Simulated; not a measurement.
# How much light does one layer of MoSO absorb?

A sheet of MoSO, a = 3.000 Å in the plane. Its cell was built from a single layer of MoS₂, with the S of the upper face replaced by O. The program computed the response with LDA, from independent transitions between the bands, on a mesh of 18 × 18 × 1 k-points, with Gaussian lines of 0.25 eV full width. The curve is for a free sheet in a vacuum, with light falling on it at a right angle.

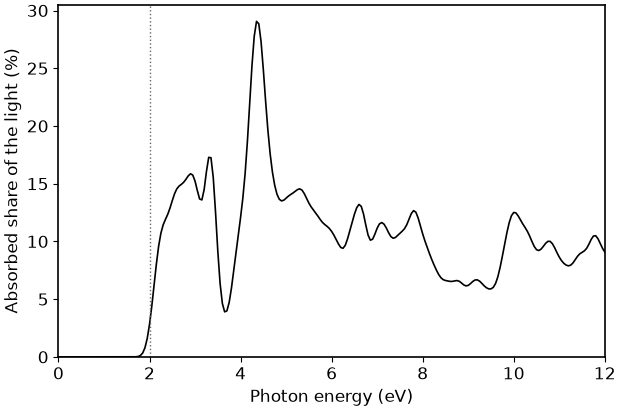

The dotted line marks the smallest vertical gap on the mesh, 2.01 eV. In the range drawn absorption is strongest at 4.3 eV, where the sheet takes up 29.1 % of the light. The first maximum lies at 2.9 eV with 15.9 %.

The attraction between electron and hole, which binds excitons especially strongly in sheets, is left out. Local fields are left out too. The smallest gap of all, 1.19 eV on the mesh, is indirect; the weak absorption that sets in there needs phonons and is missing here. LDA as a rule gives too small a gap, which the missing attraction, strong in sheets, offsets in part. Whether the sheet is stable in this form isn't tested.

Cost of the run (SCF and optical response, LDA, MoSO, 3 atoms, k-mesh 10×10×1, cutoff 420 eV, dense mesh 18×18×1): 39 s of wall time on 4 threads of Arm Neoverse V2, shared host.
